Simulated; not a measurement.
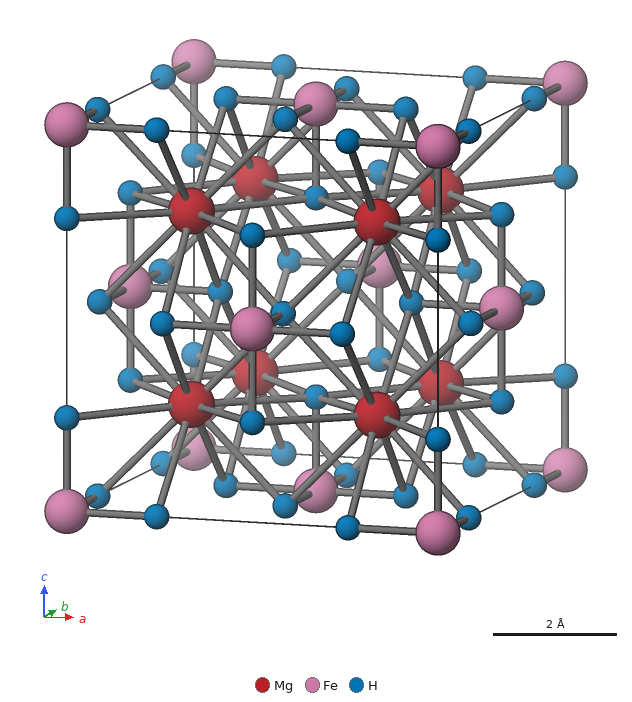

Figure 1. The structure (ball-and-stick view of the cell 4 times as large as that of the calculation, set on its symmetry axes, seen slightly off an axis).

# Single-point calculation, with input and output: Mg₂FeH₆

- system: Mg₂FeH₆ (Fm-3m, 9 atoms in the cell)
- method: DFT r2SCAN, scalar-relativistic, plane waves, PAW, no spin polarisation

The structure derives from an entry of the Crystallography Open Database. It belongs to a series of runs on one base structure; here: the database's cell and atoms. Figures and captions count atoms from 1; the log counts them from 0 in places.

**Output**
```
Engine: dft, x86_64-unknown-linux-gnu
Pseudopotentials: kind: paw
Pseudopotential: Mg, paw, valence charge 10, recommended cutoff 500 eV (meta_gga), Mg.paw
Pseudopotential: Fe, paw, valence charge 16, recommended cutoff 500 eV (meta_gga), Fe.paw
Pseudopotential: H, paw, valence charge 1, recommended cutoff 500 eV (meta_gga), H.paw
Functional definition: r2SCAN
  parameter k0 = 0.174
  parameter k1 = 0.065
  parameter a1 = 4.9479
  exchange = r2scan_x(k0 = k0, k1 = k1, a1 = a1)
  correlation = r2scan_c
Crystal: 9 atoms, lattice volume = 66.462 Å³
Basis set: ecut = 500 eV, 1687 PW (Γ), exchange–correlation on 144×144×144 points (64 copies of the dense FFT grid, shifted against one another)
Bands: 30, of which v1, the nominal top of the filled ones, is band 21 counted from 1 (20 counted from 0)
Symmetry: 48 space group operations
Space group: Fm-3m (ITA 225), of the structure as read, at distance tolerance 4.1e-5 Å
k-points: 29 of 512
Non-local potential: Mg, projectors of the file, l = 0: 3, l = 1: 2, l = 2: 1
Non-local potential: Fe, projectors of the file, l = 0: 3, l = 1: 2, l = 2: 3, l = 3: 1
Non-local potential: H, projectors of the file, l = 0: 2, l = 1: 1
PAW form: soft (Blöchl's): semilocal exchange-correlation on the pseudo side does not see the compensation charge
PAW frozen core: Mg, regenerated for the run's functional (the file was generated under x = pbe(κ = 0.804, μ = 0.2195149727645171), c = pbe(β = 0.06672455060314922))
PAW frozen core: Fe, regenerated for the run's functional (the file was generated under x = pbe(κ = 0.804, μ = 0.2195149727645171), c = pbe(β = 0.06672455060314922))
PAW one-centre angular grid: Mg, 302 points (default); XC on 224 Gauss nodes
PAW one-centre angular grid: Fe, 590 points (default); XC on 160 Gauss nodes
PAW one-centre angular grid: H, 302 points (default); XC on 160 Gauss nodes
Initial density: superposition of atomic densities (neutral atoms: chi_scale 0, normalization atom), corrected by the library's trained network
Initial wavefunctions: pseudopotential atomic-orbital guess
Functional: x = r2scan, c = r2scan; τ floored in thin density (d = 2e-4 eV/Å³)
SCF iter   1: F=—  HF=-8437.146891 eV  |F-HF|=—  |Δ(HF+E_count)|=         —  Δρ=1.46e-2  dr2=1.45e-1  dr2_τ=1.49e-1  ethr=1.77e-3  ⟨swp⟩=6.1  Hψ=3695  notcnv=0
preconditioner: auto → none  [insulator: Δε(μ)=2.358 eV  Ē_g=10.463 eV  σ=0.020 eV  W_gap=1.00  n_scr=14 (ndim 8)  ℏωp=19.3 eV  f_vac=0.003  D(μ)=0.00/eV (n_scr^D=0)  ε∞_Penn≈4.4]
SCF iter   2: F=—  HF=-8437.341148 eV  |F-HF|=—  |Δ(HF+E_count)|=   1.94e-1  Δρ=4.11e-2  dr2=1.05e0  dr2_τ=1.24e-2  ethr=3.44e-4  ⟨swp⟩=2.8  Hψ=1599  notcnv=0  defer=89  recentre
SCF iter   3: F=—  HF=-8437.234967 eV  |F-HF|=—  |Δ(HF+E_count)|=   1.06e-1  Δρ=1.19e-2  dr2=8.27e-2  dr2_τ=8.61e-4  ethr=3.44e-4  ⟨swp⟩=3.0  Hψ=1479  notcnv=0  defer=89
SCF iter   4: F=—  HF=-8437.232170 eV  |F-HF|=—  |Δ(HF+E_count)|=   2.80e-3  Δρ=5.26e-3  dr2=5.36e-3  dr2_τ=6.64e-4  ethr=1.97e-4  ⟨swp⟩=2.0  Hψ=1273  notcnv=0  defer=90
SCF iter   5: F=—  HF=-8437.234546 eV  |F-HF|=—  |Δ(HF+E_count)|=   2.38e-3  Δρ=1.07e-3  dr2=7.07e-4  dr2_τ=1.64e-5  ethr=1.28e-5  ⟨swp⟩=3.0  Hψ=1526  notcnv=0  defer=90
SCF iter   6: F=—  HF=-8437.234507 eV  |F-HF|=—  |Δ(HF+E_count)|=   3.90e-5  Δρ=2.65e-4  dr2=1.54e-5  dr2_τ=1.57e-6  ethr=1.68e-6  ⟨swp⟩=1.9  Hψ=919  notcnv=0  defer=90
SCF iter   7: F=—  HF=-8437.234515 eV  |F-HF|=—  |Δ(HF+E_count)|=   8.18e-6  Δρ=4.64e-5  dr2=3.14e-7  dr2_τ=7.17e-8  ethr=3.67e-8  ⟨swp⟩=2.2  Hψ=1248  notcnv=0  defer=90
SCF iter   8: F=—  HF=-8437.234516 eV  |F-HF|=—  |Δ(HF+E_count)|=   4.98e-7  Δρ=1.80e-5  dr2=1.56e-7  dr2_τ=5.08e-9  ethr=2.38e-10  ⟨swp⟩=9.2  Hψ=4212  notcnv=0
SCF iter   9: F=-8437.234516 eV  HF=-8437.234516 eV  |F-HF|=2.93e-10  |Δ(HF+E_count)|=   3.50e-9  Δρ=2.87e-6  dr2=3.51e-9  dr2_τ=1.35e-10  ethr=2.38e-10  ⟨swp⟩=4.4  Hψ=2682  notcnv=0
SCF 1 converged in 9 iterations: F = -8437.234516 eV  dr2 = 3.51e-9
  greatest PAW one-centre occupation: 1.000 electrons in one spin orbital (limit 2), on the Fe atom at site 2 (counted from 0), in its partial waves of l = 0
SCF converged after 9 iterations
Free energy (F): -8437.234516 eV
Harris-Foulkes:  -8437.234516 eV  (|F-HF|=2.93e-10)
Internal energy: -8437.234516 eV  (E = F + TS)
E sigma→0 (E₀):  -8437.234516 eV
Fermi energy:    7.729405 eV
--- Per-component energies (eV) ---
  E_band       = -1104.533385
  E_kinetic    = 597.835378
  E_local      = -6358.624766  (includes V_loc(G=0)·N_el)
  E_nonlocal   = 408.554987
  E_hartree    = 2481.158620
  E_xc         = -228.431383
  E_vxc        = -333.149861  (∫ρ·V_xc dr)
  E_paw        = -1969.025296  (= ΣΔE_a)
  E_vpaw       = -403.316029  (= ΣTr[D̂ρ^β])
  E_aug_tail   = -0.002131  (compensation charges beyond the density's cutoff)
  E_vtau       = 21.850986  (kinetic-family band-sum trace: ∫τ·v_τ [+ j·A + Jᵃ·Aᵃ] dr)
  E_ewald      = -3368.358033
  E_core_change = -0.341891  (= ΣΔE_core)
  E_smearing   = -0.000000  (= −TS)
  E_closure    = -0.000000  (closes the sum)
  Σ components = -8437.234516   (vs F -8437.234516, Δ=0.00e0)
--- Forces (eV/Å), atoms counted from 1 ---
  atom   1  Mg    -0.00000000     0.00000000     0.00000000
  atom   2  Mg    -0.00000000     0.00000000    -0.00000000
  atom   3  Fe    -0.00000000     0.00000000     0.00000000
  atom   4  H     -0.08238757    -0.00000000     0.00000000
  atom   5  H      0.00000000    -0.08238757    -0.00000000
  atom   6  H      0.08238757     0.00000000     0.00000000
  atom   7  H     -0.00000000     0.08238757     0.00000000
  atom   8  H     -0.00000000    -0.00000000    -0.08238757
  atom   9  H     -0.00000000     0.00000000     0.08238757
  max |Σ_I F_I| component: 2.78e-17 eV/Å
--- Stress (GPa, compression-positive) ---
       -3.100102       0.000000       0.000000
        0.000000      -3.100102       0.000000
       -0.000000      -0.000000      -3.100102
  P = ⅓ Tr σ = -3.1001 GPa (-31.001 kbar)
--- Band table (eV; the first three rows and the last of 29) ---
  k-point 0: bands = ["-81.9994", "-71.3531", "-71.3507", "-46.7521", "-46.7521", "-46.7521", "-36.4588", "-36.4588", "-36.4588", "-36.4464", "-36.4464", "-36.4464", "-3.1941", "3.3809", "3.3809", "4.1642", "4.1642", "4.1642", "5.8142", "5.8142", "5.8142", "12.2422", "12.2422", "12.2422", "12.3017", "12.3017", "13.3197", "14.1034", "14.1034", "14.1034"]
  k-point 1: bands = ["-81.9994", "-71.3530", "-71.3508", "-46.7522", "-46.7522", "-46.7522", "-36.4584", "-36.4584", "-36.4584", "-36.4470", "-36.4469", "-36.4469", "-3.0290", "3.2632", "3.2632", "3.5377", "4.2254", "4.2254", "5.9094", "5.9094", "5.9224", "11.7431", "11.7431", "12.0431", "12.3990", "12.3990", "13.5332", "13.8232", "14.9772", "14.9772"]
  k-point 2: bands = ["-81.9994", "-71.3528", "-71.3511", "-46.7523", "-46.7522", "-46.7522", "-36.4572", "-36.4571", "-36.4571", "-36.4486", "-36.4483", "-36.4483", "-2.5423", "2.2358", "3.0391", "3.0391", "4.3388", "4.3388", "6.0173", "6.0963", "6.0963", "11.0500", "11.0500", "11.6525", "12.7184", "12.8954", "12.8954", "15.0875", "16.4820", "16.4820"]
  k-point 28: bands = ["-81.9994", "-71.3519", "-71.3519", "-46.7523", "-46.7523", "-46.7523", "-36.4617", "-36.4613", "-36.4528", "-36.4528", "-36.4446", "-36.4445", "-0.1175", "0.6734", "1.7426", "1.7426", "3.3368", "4.2682", "6.1593", "6.1593", "6.5139", "9.9550", "11.1610", "12.2118", "12.2118", "16.2856", "16.2856", "16.5992", "17.1834", "18.4135"]
--- Löwdin populations: 9 sites ---
  site symbol       q [e]
     0     Mg      8.5459
     1     Mg      8.5459
     2     Fe     16.1026
     3      H      1.3943
     4      H      1.3943
     5      H      1.3943
     6      H      1.3943
     7      H      1.3943
     8      H      1.3943
  spilling = 0.010471 (of n_electrons = 42.000000)
```

**File populations.tsv**
```
# site	symbol	l	j	q
# orbitals = lowdin
# n_electrons = 42.000000
# spilling = 0.010471
0	Mg	0_2S	-	1.997259
0	Mg	0_3S	-	0.548849
0	Mg	1_2P	-	5.999782
1	Mg	0_2S	-	1.997259
1	Mg	0_3S	-	0.548849
1	Mg	1_2P	-	5.999782
2	Fe	0_3S	-	1.964562
2	Fe	0_4S	-	0.601901
2	Fe	1_3P	-	5.996661
2	Fe	2_3D	-	7.539460
3	H	0_1S	-	1.394309
4	H	0_1S	-	1.394309
5	H	0_1S	-	1.394309
6	H	0_1S	-	1.394309
7	H	0_1S	-	1.394309
8	H	0_1S	-	1.394309
```

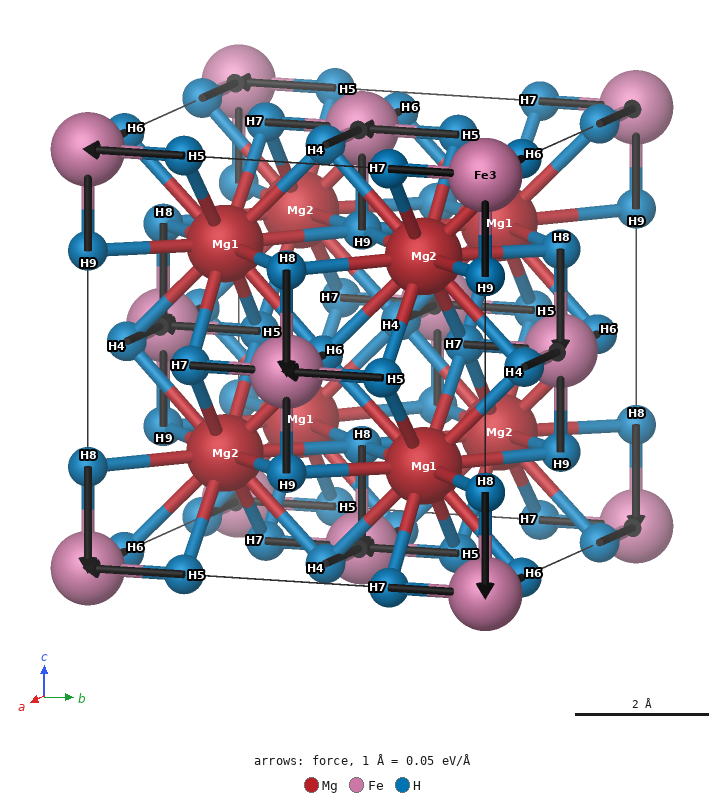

Figure 2. Forces on the atoms as black arrows (ball-and-stick view of the cell 4 times as large as that of the calculation, set on its symmetry axes, seen slightly off an axis; atoms are numbered from 1 in the order of the input). The largest act on all 6 H atoms (0.08 eV/Å). The geometry is not a stationary point of this energy.

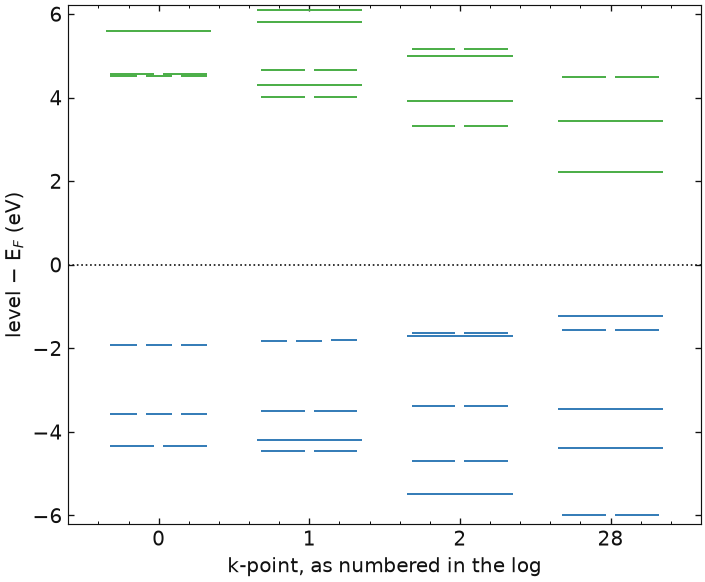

Figure 3. Kohn–Sham levels near the Fermi level (dotted) at the few k-points that the log prints; levels within 0.02 eV of each other stand side by side. Among these points the highest filled and lowest empty levels are 3.44 eV apart; the gap on the full mesh, 2.43 eV, has an edge at a point that isn't printed.

The run was set up as follows.

**Input file**
```yaml
crystal:
  lattice:
    - [0.0, 3.215, 3.215]
    - [3.215, 0.0, 3.215]
    - [3.215, 3.215, 0.0]
  atoms:
    - { symbol: Mg, position: [0.25, 0.25, 0.25] }
    - { symbol: Mg, position: [0.75, 0.75, 0.75] }
    - { symbol: Fe, position: [0.0, 0.0, 0.0] }
    - { symbol: H, position: [0.758, 0.242, 0.242] }
    - { symbol: H, position: [0.242, 0.758, 0.242] }
    - { symbol: H, position: [0.242, 0.758, 0.758] }
    - { symbol: H, position: [0.758, 0.242, 0.758] }
    - { symbol: H, position: [0.242, 0.242, 0.758] }
    - { symbol: H, position: [0.758, 0.758, 0.242] }
basis:
  ecutwfc: 500
kpoints:
  mp_grid: { grid: [8, 8, 8] }
hamiltonian:
  xc: r2scan
scf:
  occupations: { method: gaussian, width: 0.02 }
output:
  forces: true
  stress: true
  eigenvalues: true
  populations: true
```

Launch command:
```bash
dft run input.yaml --threads 2 --pin off --max-ram 5120MiB --backend cpu --events-out ev --progress --plain --runs-dir out
```

**Results in brief**

- outcome: converged
- space group (tolerance 0.01 Å): Fm-3m (225)
- electrons treated: 42
- free energy: −8437.2345 eV
- Fermi energy: 7.729 eV
- gap on the k-point mesh: 2.43 eV
- pressure: −3.10 GPa
- largest force (length of the vector): 0.082 eV/Å
- hardware: 2 threads of Intel Xeon (Granite Rapids), 176 GiB of memory available, shared host
- wall time: 5.3 s (CPU time 10 s)
- peak memory: 0.61 GiB
